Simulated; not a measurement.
## Single-point calculation of Ta5Si3N

The run: single-point calculation of Ta5Si3N (P6₃/mcm, 18 atoms in the cell). Method and program: DFT PBEsol, scalar-relativistic, plane waves, PAW, no spin polarisation.

The structure derives from a Materials Project entry. Figures and captions count atoms from 1; the log counts them from 0 in places.

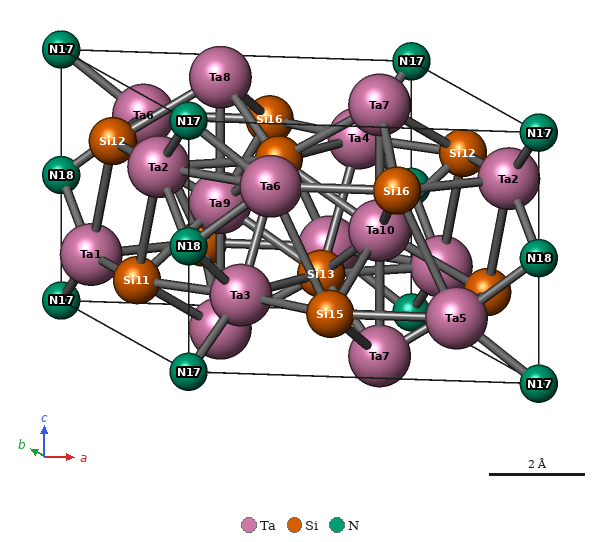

Fig. 1: The structure as given in the input (ball-and-stick view of the cell of the calculation, seen slightly off an axis; atoms are numbered from 1 in the order of the input). An atom can appear more than once, as a periodic image.

**The input**
```yaml
crystal:
  lattice:
    - [7.4728365134, 0.0, 0.0]
    - [-3.7364182567, 6.4716662589, 0.0]
    - [0.0, 0.0, 5.418657]
  atoms:
    - { symbol: Ta, position: [0.0, 0.764946, 0.25] }
    - { symbol: Ta, position: [0.0, 0.235054, 0.75] }
    - { symbol: Ta, position: [0.235054, 0.235054, 0.25] }
    - { symbol: Ta, position: [0.764946, 0.764946, 0.75] }
    - { symbol: Ta, position: [0.764946, 0.0, 0.25] }
    - { symbol: Ta, position: [0.235054, 0.0, 0.75] }
    - { symbol: Ta, position: [0.66666667, 0.33333333, 0.0] }
    - { symbol: Ta, position: [0.33333333, 0.66666667, 0.0] }
    - { symbol: Ta, position: [0.33333333, 0.66666667, 0.5] }
    - { symbol: Ta, position: [0.66666667, 0.33333333, 0.5] }
    - { symbol: Si, position: [0.0, 0.404718, 0.25] }
    - { symbol: Si, position: [0.0, 0.595282, 0.75] }
    - { symbol: Si, position: [0.595282, 0.595282, 0.25] }
    - { symbol: Si, position: [0.404718, 0.404718, 0.75] }
    - { symbol: Si, position: [0.404718, 0.0, 0.25] }
    - { symbol: Si, position: [0.595282, 0.0, 0.75] }
    - { symbol: "N", position: [0.0, 0.0, 0.0] }
    - { symbol: "N", position: [0.0, 0.0, 0.5] }
basis:
  ecutwfc: 420
kpoints:
  mp_grid: { grid: [3, 3, 4] }
hamiltonian:
  xc: pbesol
scf:
  occupations: { method: gaussian, width: 0.1 }
output:
  forces: true
  stress: true
  eigenvalues: true
```

Run as:
```bash
dft run input.yaml --threads 4 --pin off --max-ram 10240MiB --backend cpu --events-out ev --progress --plain --runs-dir out
```

**Output**
```
Engine: dft, x86_64-unknown-linux-gnu
Pseudopotentials: kind: paw
Pseudopotential: Ta, paw, valence charge 13, recommended cutoff 420 eV (normal), Ta.paw
Pseudopotential: Si, paw, valence charge 4, recommended cutoff 420 eV (normal), Si.paw
Pseudopotential: N, paw, valence charge 5, recommended cutoff 420 eV (normal), N.paw
Functional definition: PBEsol
  exchange = pbesol_x
  correlation = pbesol_c
Crystal: 18 atoms, lattice volume = 262.055 Å³
Basis set: ecut = 420 eV, 5143 PW (Γ), exchange–correlation on 100×100×80 points (8 copies of the dense FFT grid, shifted against one another)
Bands: 100, of which v1, the nominal top of the filled ones, is band 82 counted from 1 (81 counted from 0)
Symmetry: 24 space group operations
Space group: P63/mcm (ITA 193), of the structure as read, at distance tolerance 6.4e-5 Å
k-points: 9 of 36
Non-local potential: Ta, projectors of the file, l = 0: 3, l = 1: 2, l = 2: 2, l = 3: 1
Non-local potential: Si, projectors of the file, l = 0: 2, l = 1: 2, l = 2: 2
Non-local potential: N, projectors of the file, l = 0: 2, l = 1: 2, l = 2: 1
PAW form: soft (Blöchl's): semilocal exchange-correlation on the pseudo side does not see the compensation charge
PAW frozen core: Ta, regenerated for the run's functional, and the local potential with it (the file was generated under x = pbe(κ = 0.804, μ = 0.2195149727645171), c = pbe(β = 0.06672455060314922))
PAW frozen core: Si, regenerated for the run's functional, and the local potential with it (the file was generated under x = pbe(κ = 0.804, μ = 0.2195149727645171), c = pbe(β = 0.06672455060314922))
PAW frozen core: N, regenerated for the run's functional, and the local potential with it (the file was generated under x = pbe(κ = 0.804, μ = 0.2195149727645171), c = pbe(β = 0.06672455060314922))
PAW one-centre angular grid: Ta, 590 points (default); XC on 64 Gauss nodes
PAW one-centre angular grid: Si, 110 points (default); XC on 64 Gauss nodes
PAW one-centre angular grid: N, 110 points (default); XC on 64 Gauss nodes
Initial density: superposition of atomic densities (neutral atoms: chi_scale 0, normalization atom), corrected by the library's trained network
Initial wavefunctions: pseudopotential atomic-orbital guess
Functional: x = pbesol(κ = 0.804, μ = 0.12345679012345678), c = pbesol(β = 0.046)
SCF iter   1: F=—  HF=-102565.017286 eV  |F-HF|=—  |Δ(HF+E_count)|=         —  Δρ=6.47e-3  dr2=1.49e-1  ethr=1.77e-3  ⟨swp⟩=6.3  Hψ=3697  notcnv=0
preconditioner: auto → Kerker (q_TF=auto, 2.523 Å⁻¹)  [metal: Δε(μ)=0.156 eV  Ē_g=6.776 eV  σ=0.100 eV  W_gap=0.49  n_scr=70 (ndim 8)  ℏωp=21.0 eV  f_vac=0.000  D(μ)=6.67/eV (n_scr^D=44)]
SCF iter   2: F=—  HF=-102564.993746 eV  |F-HF|=—  |Δ(HF+E_count)|=   2.35e-2  Δρ=3.50e-3  dr2=4.93e-2  ethr=9.07e-5  ⟨swp⟩=1.9  Hψ=1057  notcnv=0
preconditioner: auto → Resta (q_TF=auto, 2.523 Å⁻¹)  ε∞=10.6  [insulator: Δε(μ)=0.163 eV  Ē_g=6.789 eV  σ=0.100 eV  W_gap=0.51  n_scr=70 (ndim 8)  ℏωp=21.0 eV  f_vac=0.000  D(μ)=6.65/eV (n_scr^D=44)  ε∞_Penn≈10.6]
SCF iter   3: F=—  HF=-102564.983220 eV  |F-HF|=—  |Δ(HF+E_count)|=   1.05e-2  Δρ=8.46e-4  dr2=2.10e-3  ethr=3.01e-5  ⟨swp⟩=2.0  Hψ=1149  notcnv=0
automatic band count: iteration 3 solves 95 bands in place of 100: the levels show a gap, and the empty bands left out lie too high to hold charge; the band table lists the bands solved (type scf.n_extra_bands for more)
SCF iter   4: F=—  HF=-102564.982613 eV  |F-HF|=—  |Δ(HF+E_count)|=   6.07e-4  Δρ=1.76e-4  dr2=1.36e-4  ethr=1.28e-6  ⟨swp⟩=2.0  Hψ=1186  notcnv=0
SCF iter   5: F=—  HF=-102564.982567 eV  |F-HF|=—  |Δ(HF+E_count)|=   4.61e-5  Δρ=3.96e-5  dr2=4.38e-6  ethr=8.32e-8  ⟨swp⟩=2.0  Hψ=1172  notcnv=0
SCF iter   6: F=—  HF=-102564.982372 eV  |F-HF|=—  |Δ(HF+E_count)|=   1.94e-4  Δρ=5.24e-6  dr2=4.83e-8  ethr=6.10e-11  ⟨swp⟩=9.8  Hψ=4276  notcnv=0
SCF iter   7: F=-102564.982372 eV  HF=-102564.982372 eV  |F-HF|=6.26e-10  |Δ(HF+E_count)|=   6.69e-9  Δρ=6.80e-7  dr2=1.06e-9  ethr=2.95e-11  ⟨swp⟩=2.0  Hψ=2793  notcnv=0
SCF 1 converged in 7 iterations: F = -102564.982372 eV  dr2 = 1.06e-9
  greatest PAW one-centre occupation: 1.000 electrons in one spin orbital (limit 2), on the Ta atom at site 9 (counted from 0), in its partial waves of l = 0
SCF converged after 7 iterations
Free energy (F): -102564.982372 eV
Harris-Foulkes:  -102564.982372 eV  (|F-HF|=6.26e-10)
Internal energy: -102564.948762 eV  (E = F + TS)
E sigma→0 (E₀):  -102564.965567 eV
Entropy (-TS):   -0.033610 eV (-1.867 meV/atom)
Fermi energy:    17.675483 eV
--- Per-component energies (eV) ---
  E_band       = -980.896778
  E_kinetic    = 4190.387210
  E_local      = -7068.517666  (includes V_loc(G=0)·N_el)
  E_nonlocal   = 415.969821
  E_hartree    = 2591.453597
  E_xc         = -2632.650526
  E_vxc        = -2491.669632  (∫ρ·V_xc dr)
  E_paw        = -85966.513592  (= ΣΔE_a)
  E_vpaw       = -1209.974075  (= ΣTr[D̂ρ^β])
  E_aug_tail   = 0.001640  (compensation charges beyond the density's cutoff)
  E_ewald      = -14097.461273
  E_core_change = 2.382026  (= ΣΔE_core)
  E_smearing   = -0.033610  (= −TS)
  E_closure    = 0.000000  (closes the sum)
  Σ components = -102564.982372   (vs F -102564.982372, Δ=0.00e0)
--- Forces (eV/Å), atoms counted from 1 ---
  atom   1  Ta    -0.14022948     0.24288458     0.00000000
  atom   2  Ta     0.14022948    -0.24288458     0.00000000
  atom   3  Ta    -0.14022948    -0.24288458     0.00000000
  atom   4  Ta     0.14022948     0.24288458     0.00000000
  atom   5  Ta     0.28045896     0.00000000     0.00000000
  atom   6  Ta    -0.28045896     0.00000000     0.00000000
  atom   7  Ta    -0.00000000    -0.00000000     0.00000000
  atom   8  Ta     0.00000000    -0.00000000     0.00000000
  atom   9  Ta    -0.00000000    -0.00000000     0.00000000
  atom  10  Ta     0.00000000     0.00000000     0.00000000
  atom  11  Si    -0.02321896     0.04021642     0.00000000
  atom  12  Si     0.02321896    -0.04021642     0.00000000
  atom  13  Si    -0.02321896    -0.04021642     0.00000000
  atom  14  Si     0.02321896     0.04021642     0.00000000
  atom  15  Si     0.04643792     0.00000000     0.00000000
  atom  16  Si    -0.04643792     0.00000000     0.00000000
  atom  17  N      0.00000000     0.00000000    -0.00000000
  atom  18  N      0.00000000     0.00000000    -0.00000000
  max |Σ_I F_I| component: 7.40e-17 eV/Å
--- Stress (GPa, compression-positive) ---
       -6.510210       0.000000       0.000000
        0.000000      -6.510210      -0.000000
        0.000000      -0.000000      -6.846862
  P = ⅓ Tr σ = -6.6224 GPa (-66.224 kbar)
--- Band table (eV; the first three rows and the last of 9) ---
  k-point 0: bands = ["-50.8454", "-50.8233", "-50.8208", "-50.8208", "-50.8100", "-50.8100", "-50.1403", "-50.1402", "-50.0412", "-50.0411", "-17.7349", "-17.6583", "-17.6297", "-17.4985", "-17.4985", "-17.4234", "-17.4234", "-17.4218", "-17.4218", "-17.3763", "-17.3128", "-17.3128", "-17.3111", "-17.2606", "-17.2461", "-17.2461", "-17.2375", "-17.2375", "-17.2223", "-17.0789", "-16.7761", "-16.7761", "-16.7713", "-16.7713", "-16.6362", "-16.6362", "-16.6304", "-16.6304", "-16.0264", "-16.0262", "1.0905", "1.9843", "6.2180", "8.3304", "8.3304", "8.9001", "8.9029", "8.9029", "10.4342", "10.4630", "10.7232", "10.7232", "11.4805", "11.5560", "11.5560", "12.5186", "12.5186", "12.6380", "13.0897", "13.0897", "13.2690", "13.2862", "13.2862", "13.8696", "13.8696", "14.5157", "14.5535", "14.6202", "14.6202", "14.7220", "14.7220", "14.8321", "15.3692", "15.3692", "15.4707", "15.6074", "15.6074", "15.7063", "16.8027", "16.8027", "17.1796", "18.6794", "18.6794", "18.8931", "18.8986", "18.8986", "19.1707", "19.1707", "19.3814", "19.3814", "19.4725", "19.4725", "20.0510", "20.0510", "20.0872"]
  k-point 1: bands = ["-50.8422", "-50.8265", "-50.8193", "-50.8193", "-50.8116", "-50.8116", "-50.1258", "-50.1258", "-50.0558", "-50.0557", "-17.7273", "-17.6874", "-17.5497", "-17.5272", "-17.5272", "-17.4618", "-17.4618", "-17.3695", "-17.3695", "-17.3200", "-17.3200", "-17.3090", "-17.2422", "-17.2386", "-17.2386", "-17.2144", "-17.2144", "-17.2092", "-17.1457", "-17.0498", "-16.7583", "-16.7583", "-16.7530", "-16.7530", "-16.6593", "-16.6593", "-16.6528", "-16.6528", "-16.2326", "-16.2312", "1.2173", "1.8455", "6.5028", "8.3395", "8.5063", "8.5063", "9.0890", "9.0890", "10.3089", "10.3089", "10.5064", "10.9654", "11.2301", "11.2301", "12.3741", "12.4773", "12.6777", "12.6777", "13.1920", "13.2184", "13.2184", "13.5878", "13.6828", "13.6828", "13.9962", "13.9962", "14.4847", "14.4847", "14.8187", "14.8187", "14.8297", "14.8297", "14.8825", "14.9995", "15.8365", "15.8365", "16.1578", "16.1863", "16.9038", "16.9038", "16.9337", "18.2998", "18.2998", "18.5988", "18.5988", "18.7341", "18.8223", "18.9958", "18.9958", "19.1028", "19.1028", "19.3223", "19.3223", "19.8926", "20.1947"]
  k-point 2: bands = ["-50.8344", "-50.8344", "-50.8154", "-50.8154", "-50.8154", "-50.8154", "-50.0909", "-50.0909", "-50.0908", "-50.0908", "-17.7089", "-17.7089", "-17.5190", "-17.5190", "-17.5190", "-17.5190", "-17.4255", "-17.4255", "-17.3278", "-17.3278", "-17.3278", "-17.3278", "-17.2148", "-17.2148", "-17.2148", "-17.2148", "-17.1832", "-17.1832", "-16.7130", "-16.7130", "-16.7130", "-16.7130", "-16.7068", "-16.7068", "-16.7033", "-16.7033", "-16.7033", "-16.7033", "-16.6972", "-16.6972", "1.5258", "1.5258", "7.2880", "7.2880", "8.9610", "8.9610", "8.9610", "8.9610", "10.4399", "10.4399", "10.4399", "10.4399", "11.3831", "11.3831", "12.1801", "12.1801", "12.9999", "12.9999", "12.9999", "12.9999", "13.4530", "13.4530", "14.2752", "14.2752", "14.2752", "14.2752", "14.3709", "14.3709", "14.3709", "14.3709", "14.8767", "14.8767", "15.3431", "15.3431", "15.3431", "15.3431", "16.7998", "16.7998", "17.4270", "17.4270", "17.4270", "17.4270", "17.6849", "17.6849", "18.5326", "18.5326", "18.5326", "18.5326", "19.1418", "19.1418", "19.2575", "19.2575", "19.2575", "19.2575", "19.4479"]
  k-point 8: bands = ["-50.8342", "-50.8342", "-50.8155", "-50.8155", "-50.8155", "-50.8155", "-50.0909", "-50.0909", "-50.0909", "-50.0909", "-17.7099", "-17.7099", "-17.5043", "-17.5043", "-17.5043", "-17.5043", "-17.4353", "-17.4353", "-17.3321", "-17.3321", "-17.3321", "-17.3321", "-17.2207", "-17.2207", "-17.2207", "-17.2207", "-17.1915", "-17.1915", "-16.7151", "-16.7151", "-16.7069", "-16.7069", "-16.7069", "-16.7069", "-16.6999", "-16.6999", "-16.6999", "-16.6999", "-16.6982", "-16.6982", "1.5286", "1.5286", "8.0943", "8.0943", "8.0943", "8.0943", "8.4500", "8.4500", "10.8372", "10.8372", "10.8372", "10.8372", "10.9928", "10.9928", "12.4281", "12.4281", "12.7176", "12.7176", "12.7176", "12.7176", "13.9597", "13.9597", "13.9597", "13.9597", "14.0667", "14.0667", "14.6914", "14.6914", "14.6914", "14.6914", "15.3115", "15.3115", "15.7002", "15.7002", "15.7002", "15.7002", "16.1159", "16.1159", "17.1068", "17.1068", "17.5113", "17.5113", "17.5113", "17.5113", "18.2990", "18.2990", "18.5217", "18.5217", "18.5217", "18.5217", "19.2084", "19.2084", "19.3596", "19.3596", "19.3596"]
```

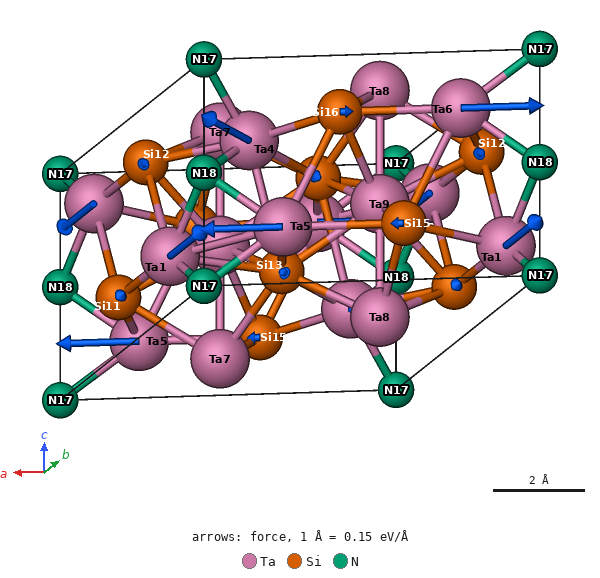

Fig. 2: Forces on the atoms as blue arrows (ball-and-stick view of the cell of the calculation, seen at an oblique angle; atoms are numbered from 1 in the order of the input). The largest act on Ta1, Ta2, Ta3, Ta4, Ta5, Ta6 (0.28 eV/Å). The geometry is not a stationary point of this energy.

**Results in brief**

- outcome: converged
- space group (tolerance 0.01 Å): P6₃/mcm (193)
- electrons treated: 164
- free energy: −102564.9824 eV
- Fermi energy: 17.675 eV
- gap on the k-point mesh: none (metallic)
- pressure: −6.62 GPa
- largest force (length of the vector): 0.280 eV/Å
- hardware: 4 threads of Oxide Virtual Turin-like (Zen 5), 32 GiB of memory available, shared host
- wall time: 4.7 s (CPU time 15 s)
- peak memory: 1 GiB

**Remarks**

Spin–orbit coupling is left out, which matters for Ta. The cell is under a tension of 6.6 GPa at this level, so it is not at its equilibrium volume.
